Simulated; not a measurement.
# Charge states of V_F in LiTaF₆

An F vacancy (V_F) in LiTaF₆ (R3̄), in a supercell of 64 atoms. The total energies were computed with LDA. Formation energies are given with chemical potentials of the pure elements. For F this is the F-rich limit, where the defect costs the most; other conditions shift all charge states alike. Each straight piece belongs to one charge state, whose charge is the slope; dots mark the transition levels.

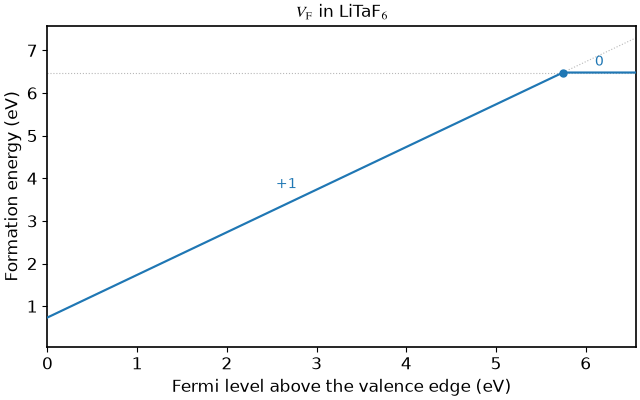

As the Fermi level rises through the gap, the lowest state goes +1 → 0. The transition level is ε(+1/0) = 5.75 eV, counted from the valence edge.

| charge state | formation energy at the valence edge (eV) | at the conduction edge (eV) |
| --- | --- | --- |
| +1 | 0.73 | 7.29 |
| 0 | 6.48 | 6.48 |

Charge states from +1 to −1 were run. In charge state −1 carriers would sit in a band of the host, so it is left out. Charged states carry corrections for the periodic images and the potential's zero, of up to 0.24 eV. The gap of 6.56 eV is that of LDA, which is as a rule too small; with a hybrid functional levels can move by an eV or more too. The host's structure is taken as given; whether LiTaF₆ has it at room conditions isn't tested.

Measured cost of this study's runs, whether or not they are used above, all on 4 threads of Arm Neoverse V2, shared host:

| run | level | formula | atoms | charge | k-mesh | cutoff | wall time |
| --- | --- | --- | --- | --- | --- | --- | --- |
| cell relaxation | LDA | LiTaF6 | 8 | 0 | 7×7×7 | 420 eV | 33 s |
| DFPT phonons | LDA | LiTaF6 | 8 | 0 | 6×6×6 | 420 eV | 1.9 min |
| relaxation of atoms | LDA | Li8Ta8F47 | 63 | -1 | 1×1×1 | 420 eV | 74 s |
| relaxation of atoms | LDA, spin-polarised | Li8Ta8F47 | 63 | 0 | 1×1×1 | 420 eV | 97 s |
| relaxation of atoms | LDA | Li8Ta8F47 | 63 | +1 | 1×1×1 | 420 eV | 34 s |
| relaxation of atoms and bands | LDA | LiTaF6 | 8 | 0 | 2×2×2 | 420 eV | 5.5 s |
| SCF | LDA | Li8Ta8F47 | 63 | -1 | 2×2×2 | 420 eV | 89 s |
| SCF and fields at the nuclei | LDA, spin-polarised | Li8Ta8F47 | 63 | 0 | 2×2×2 | 420 eV | 3.2 min |
| SCF | LDA | Li8Ta8F47 | 63 | +1 | 2×2×2 | 420 eV | 67 s |
| SCF and bands | LDA | LiTaF6 | 8 | 0 | 4×4×4 | 420 eV | 6.6 s |
| place-levels (post-processing) | LDA | Li8Ta8F47 | 63 | 0 | – | – | 0.18 s |

Each time is that of one step. Some steps read the files of earlier runs, which need not all be listed here.
